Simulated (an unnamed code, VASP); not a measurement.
# HfS2: VASP beside the unnamed code

Wanted: the spread between two codes on one cell, functional and k mesh.

Calculated with the unnamed code; plane waves, with VASP 6.6.1 beside it; band structure at PBE0.

### 1. Set-up

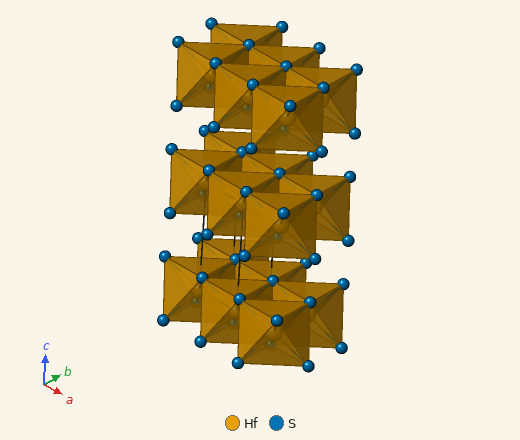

Start, viewed from a free direction; hafnium orange, sulfur blue. 2×1×2 cells are drawn. Some periodic images of atoms are drawn too.

### 2. VASP: band structure, PBE0

Levels along a path test the potential and the projectors away from the mesh points.

Lines of VASP's logs that name or quote its potential files are left out.

INCAR

```
SYSTEM = HfS2
PREC = Accurate
ENCUT = 350
EDIFF = 1E-06
NELM = 100
ISMEAR = 0
SIGMA = 0.03
LREAL = .FALSE.
ALGO = Normal
LHFCALC = .TRUE.
AEXX = 0.25
GGA = PE
LASPH = .TRUE.
NBANDS = 17
PRECFOCK = Fast
HFRCUT = -1
LORBIT = 11
LWAVE = .FALSE.
LCHARG = .FALSE.
KPAR = 4
```

POSCAR

```
HfS2
1.0
    3.6349998516      0.0000000000      0.0000000000
   -1.8174999258      3.1480022142      0.0000000000
    0.0000000000      0.0000000000      5.8370000000
Hf S
1 2
Direct
    0.0000000000      0.0000000000      0.0000000000
    0.3333333333      0.6666666667      0.2360479500
    0.6666666667      0.3333333333      0.7639520500
```

KPOINTS

```
Automatic mesh
0
Gamma
5 5 3
0 0 0
```

KPOINTS_OPT

```
Line mode
10
Line-mode
Reciprocal
  0.00000000   0.00000000   0.00000000 GAMMA
  0.50000000   0.00000000   0.00000000 M

  0.50000000   0.00000000   0.00000000 M
  0.33333333   0.33333333   0.00000000 K

  0.33333333   0.33333333   0.00000000 K
  0.00000000   0.00000000   0.00000000 GAMMA

  0.00000000   0.00000000   0.00000000 GAMMA
  0.00000000   0.00000000   0.50000000 A

  0.00000000   0.00000000   0.50000000 A
  0.50000000   0.00000000   0.50000000 L

  0.50000000   0.00000000   0.50000000 L
  0.33333333   0.33333333   0.50000000 H

  0.33333333   0.33333333   0.50000000 H
  0.00000000   0.00000000   0.50000000 A

  0.50000000   0.00000000   0.50000000 L
  0.50000000   0.00000000   0.00000000 M

  0.33333333   0.33333333   0.00000000 K
  0.33333333   0.33333333   0.50000000 H
```

PAW data sets: Hf_pv and S (PBE family, release 64).

Run with:

```sh
mpirun -np 4 vasp_std
```

Numbers of over 12 decimals in the logs are rounded to 6 here.

The log of the run:

```text
[banner, memory and clock lines left out]
running    4 mpi-ranks, on    1 nodes
 distrk:  each k-point on    1 cores,    4 groups
 distr:  one band on    1 cores,    1 groups

 POSCAR found type information on POSCAR HfS
 POSCAR found :  2 types and       3 ions
 LDA part: xc-table for (Slater+PW92), standard interpolation
 found WAVECAR, reading the header
 POSCAR, INCAR and KPOINTS ok, starting setup
 FFT: planning ... GRIDC
 FFT: planning ... GRID_SOFT
 FFT: planning ... GRID
 HFRCUT set to (new)   10.614526
 reading WAVECAR
 the WAVECAR file was read successfully
 initial charge from wavefunction
 entering main loop
       N       E                     dE             d eps       ncg     rms          rms(c)
DAV:   1    -0.289809195918E+02   -0.28981E+02   -0.16158E+00   424   0.772E+00    0.351E+00
DAV:   2    -0.289787774490E+02    0.21421E-02   -0.82286E-02   443   0.192E+00    0.305E+00
DAV:   3    -0.289708699575E+02    0.79075E-02   -0.39490E-02   422   0.112E+00    0.274E+00
DAV:   4    -0.289719832324E+02   -0.11133E-02   -0.70014E-03   520   0.439E-01    0.198E+00
DAV:   5    -0.289714499434E+02    0.53329E-03   -0.58594E-04   514   0.160E-01    0.115E+00
DAV:   6    -0.289713396255E+02    0.11032E-03   -0.55491E-04   495   0.129E-01    0.592E-01
DAV:   7    -0.289713378885E+02    0.17370E-05   -0.74572E-05   546   0.528E-02    0.315E-01
DAV:   8    -0.289713268752E+02    0.11013E-04   -0.78026E-06   514   0.214E-02    0.187E-01
DAV:   9    -0.289713249704E+02    0.19048E-05   -0.63274E-06   529   0.163E-02    0.113E-01
DAV:  10    -0.289713247481E+02    0.22234E-06   -0.10880E-06   308   0.769E-03
   1 F= -.28971325E+02 E0= -.28971325E+02  d E =-.109010E-14
 Start KPOINTS_OPT (optional k-point list driver)
k-point batch [1-12\90]
       N       E                     dE             ncg
DAV:   1    -0.131966629517E+04   -0.53097E+04      408
DAV:   2    -0.263887266963E+04   -0.13192E+04      527
DAV:   3    -0.275463760652E+04   -0.11576E+03      521
DAV:   4    -0.275751796333E+04   -0.28804E+01      537
DAV:   5    -0.275758559947E+04   -0.67636E-01      539
DAV:   6    -0.275758758447E+04   -0.19850E-02      524
DAV:   7    -0.275758764942E+04   -0.64958E-04      519
DAV:   8    -0.275758765185E+04   -0.24235E-05      447
DAV:   9    -0.275758765198E+04   -0.13149E-06      408
[...]
k-point batch [85-90\90]
       N       E                     dE             ncg
DAV:   1     0.337076243471E+04   -0.47272E+04      204
DAV:   2     0.270910943923E+04   -0.66165E+03      258
DAV:   3     0.266097913076E+04   -0.48130E+02      278
DAV:   4     0.266008713870E+04   -0.89199E+00      263
DAV:   5     0.266007495169E+04   -0.12187E-01      261
DAV:   6     0.266007468459E+04   -0.26710E-03      259
DAV:   7     0.266007467766E+04   -0.69276E-05      258
DAV:   8     0.266007467745E+04   -0.21171E-06      210
```

OUTCAR, selected parts (step 2):

```text
ion  position               nearest neighbor table
   1  0.000  0.000  0.000-   2 2.51   3 2.51   2 2.51   3 2.51   3 2.51   2 2.51
   2  0.333  0.667  0.236-   1 2.51   1 2.51   1 2.51
   3  0.667  0.333  0.764-   1 2.51   1 2.51   1 2.51

  LATTYP: Found a hexagonal cell.
 ALAT       =     3.6349998516
 C/A-ratio  =     1.6057772320

 Subroutine GETGRP returns: Found 12 space group operations
 (whereof 12 operations were pure point group operations)

The static configuration has the point symmetry D_3d.

 Found     12 irreducible k-points:

   k-points           NKPTS =     12   k-points in BZ     NKDIM =     75   number of bands    NBANDS=     17

   dimension x,y,z NGX =    24 NGY =   24 NGZ =   36
   dimension x,y,z NGXF=    48 NGYF=   48 NGZF=   72

   ENCUT  =  350.0 eV  25.72 Ry    5.07 a.u.   5.54  5.54  8.90*2*pi/ulx,y,z

   NELECT =      22.0000    total number of electrons

 k-points in reciprocal lattice and weights: Automatic mesh
   0.00000000  0.00000000  0.00000000       0.013
   0.20000000  0.00000000  0.00000000       0.080
   0.40000000  0.00000000  0.00000000       0.080
   0.20000000  0.20000000  0.00000000       0.080
   0.40000000  0.20000000  0.00000000       0.080
   0.00000000  0.00000000  0.33333333       0.027
   0.20000000  0.00000000  0.33333333       0.080
   0.00000000  0.20000000  0.33333333       0.080
   0.40000000  0.00000000  0.33333333       0.080
   0.00000000  0.40000000  0.33333333       0.080
   0.20000000  0.20000000  0.33333333       0.160
   0.40000000  0.20000000  0.33333333       0.160

  exchange ACFDT corr.  =         0.00000000  see jH, gK, PRB 81, 115126

 average (electrostatic) potential at core
       1 -34.4935       2 -83.1211       3 -83.1211

 E-fermi :   2.5453

 k-point     1 :       0.0000    0.0000    0.0000
  band No.  band energies     occupation
    ...
      7      -1.0697      2.00000
      8      -1.0697      2.00000
      9       2.2241      2.00000
     10       2.2241      2.00000
     11       2.3922      2.00000
     12       5.9086      0.00000
     13       5.9086      0.00000
     14       6.9180      0.00000
     15       9.8212      0.00000
     16       9.8731      0.00000
    ...

 k-point     2 :       0.2000    0.0000    0.0000
  band No.  band energies     occupation
    ...
      7      -1.4040      2.00000
      8      -0.8094      2.00000
      9       0.0320      2.00000
     10       1.3767      2.00000
     11       2.2451      2.00000
     12       5.7833      0.00000
     13       7.0029      0.00000
     14       7.5105      0.00000
     15       9.3379      0.00000
     16       9.8384      0.00000
    ...

 k-point     3 :       0.4000    0.0000    0.0000
  band No.  band energies     occupation
    ...
      7      -1.1134      2.00000
      8      -0.7426      2.00000
      9      -0.5887      2.00000
     10       0.7567      2.00000
     11       0.7746      2.00000
     12       5.3066      0.00000
     13       8.0192      0.00000
     14       8.2136      0.00000
     15      10.2272      0.00000
     16      10.7383      0.00000
    ...

  energy-cutoff  :      350.00
  volume of cell :       66.79
      direct lattice vectors                 reciprocal lattice vectors
     3.634999852  0.000000000  0.000000000     0.275103175  0.158830892  0.000000000
    -1.817499926  3.148002214  0.000000000     0.000000000  0.317661784  0.000000000
     0.000000000  0.000000000  5.837000000     0.000000000  0.000000000  0.171320884

 POSITION                                       TOTAL-FORCE (eV/Angst)
 -----------------------------------------------------------------------------------
      0.00000      0.00000      0.00000         0.000000      0.000000      0.000000
     -0.00000      2.09867      1.37781        -0.000000      0.000000      0.566119
      1.81750      1.04933      4.45919         0.000000      0.000000     -0.566119
 -----------------------------------------------------------------------------------
    total drift:                               -0.000000      0.000000     -0.000000

  FREE ENERGIE OF THE ION-ELECTRON SYSTEM (eV)
  ---------------------------------------------------
  free  energy   TOTEN  =       -28.9713247481 eV

  energy  without entropy=      -28.9713247481  energy(sigma->0) =      -28.97132475

 total charge
# of ion       s       p       d       tot
------------------------------------------
    1        0.324   6.594   1.400   8.319
    2        1.332   2.481   0.000   3.814
    3        1.332   2.481   0.000   3.814
--------------------------------------------------
tot          2.989  11.557   1.400  15.946

[... 3 further parts left out ...]
```

[end of part 1 of 2]

[Lines on the potential files, build, host, timing and source positions are cut from VASP's logs without a mark.]

[Logs are printed without paths, hosts, clocks, repeated set-up lines and the standing remarks that a program may print on its own settings, such as how far it seeks lower states.]

[Hosts, paths, dates, database ids (printed as entryN), source tags and the programs' standing remarks are cut or masked in the printed files.]
